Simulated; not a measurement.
# How the atoms sit in AlAu₂

AlAu₂ (space group Pnma, No. 62); a = 6.875 Å, b = 3.280 Å and c = 9.019 Å. This is the relaxed structure, by PBE.

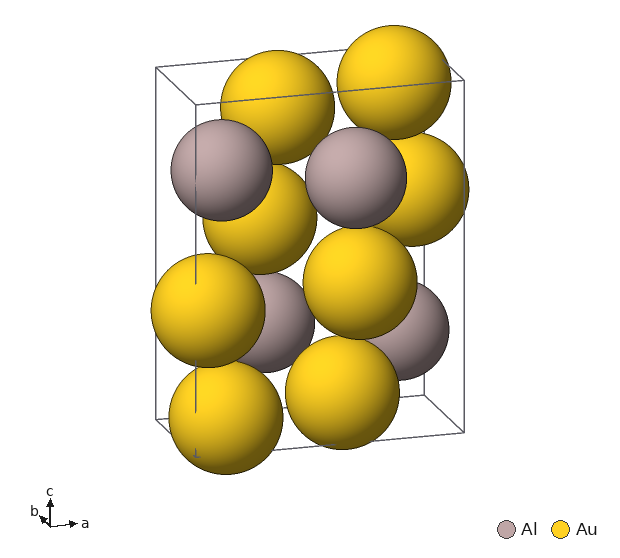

Balls are drawn so that nearest neighbours touch.

Each Al has nine Au neighbours, five at 2.66–2.71 Å and four at 2.87 Å. Of the 8 Au atoms in the cell, 4 have eight Au and five Al neighbours, 2.69–3.28 Å away. The other 4 have eight Au and four Al neighbours, 2.66–3.28 Å away, at the corners of a distorted anticuboctahedron.

With 4 formula units in a cell of 203.4 Å³ the density is 13.75 g/cm³. Whether AlAu₂ takes this structure at room conditions isn't tested here.

Cost of the run (cell relaxation, PBE, AlAu2, 12 atoms, k-mesh 6×10×4, cutoff 420 eV): 2.1 min of wall time on 4 threads of Arm Neoverse V2, shared host.
